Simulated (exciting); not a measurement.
```xyz
2
Lattice="5.9090 0.0000 0.0000 0.0000 5.9090 0.0000 0.0000 0.0000 5.4617" Properties=species:S:1:pos:R:3 pbc="T T T"
Rb    0.0000    0.0000    0.0000
Rb    2.9545    2.9545    2.7308
```

Space group I4/mmm; a structure from a database of computed crystals, not necessarily the ambient phase.

Computed with exciting Kohn-Sham DFT of a periodic cell, PBE, all-electron LAPW+lo, shipped species files (exciting sodium).

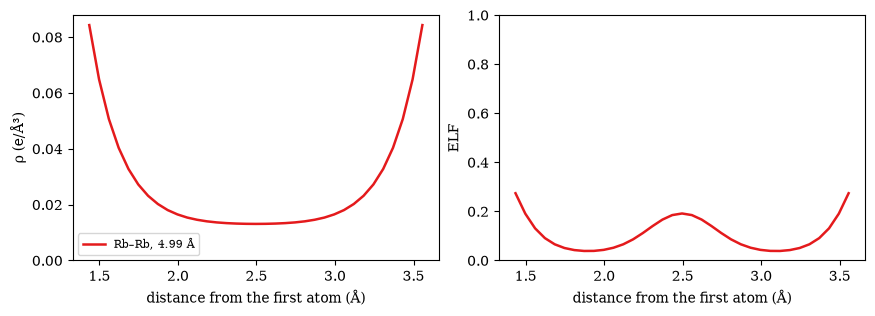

Rb. Electron density and electron localisation function along straight lines between neighbouring atoms. The curves leave out the atomic cores.

The calculation treats all electrons.

**What can be read from the curves?**

Rb–Rb (4.99 Å): ρ at the midpoint is about 0.01 e/Å³; the ELF is about 0.20 at the midpoint: no localised pair shows between them.

The PBE single point behind this took 4.4 min of wall time on one thread of Arm Neoverse V1. Command: `OMP_NUM_THREADS=1 exciting_smp`. The host was shared with other jobs, which can slow a run.
